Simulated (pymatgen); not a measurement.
# Li₄Al₃Ge₃ClO₁₂: X-ray and neutron lines compared

Li₄Al₃Ge₃ClO₁₂ (space group P4̄3n, No. 218), a = 8.718 Å (computed by DFT). The two patterns below are simulations from the same structure, for Cu Kα radiation (1.5418 Å) and neutrons of 1.909 Å (without magnetic scattering). The axis d doesn’t depend on the wavelength, so lines of the same planes stand at the same place.

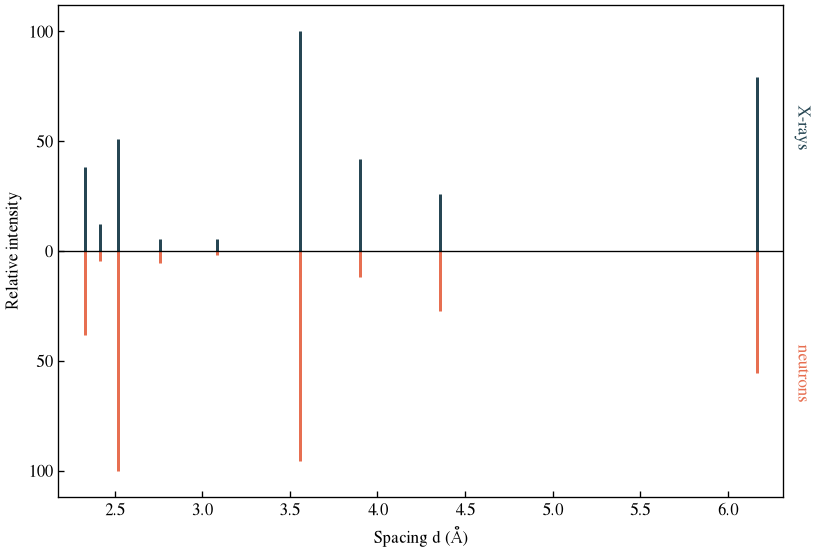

In the range that both cover, (211) (d = 3.559 Å) is the strongest line with X-rays and (222) (d = 2.517 Å) with neutrons. (222) goes from 51 % with X-rays to 100 % with neutrons. (210) goes from 42 % with X-rays to 12 % with neutrons. X-rays scatter from electrons, so Ge with 32 of them outweighs Li with 3, and the atoms' scattering falls off towards small d. Neutrons scatter from nuclei, without such a fall-off, and with scattering lengths that have nothing to do with the number of electrons: 8.2 fm for Ge, 9.6 fm for Cl, 3.4 fm for Al, 5.8 fm for O and −1.9 fm for Li. The negative sign of Li means a phase opposite to that of the other nuclei. Both patterns are scaled to their strongest line in the range shown; lines under about 1 % are missing. Whether Li₄Al₃Ge₃ClO₁₂ takes this structure at room conditions isn't tested here.

Wall times of the underlying runs (pymatgen, Li4Al3Ge3ClO12), all on 1 thread of Arm Neoverse V1, shared host:

| run | wall time |
| --- | --- |
| X-ray powder pattern | 1.9 s |
| neutron powder pattern | 1.5 s |
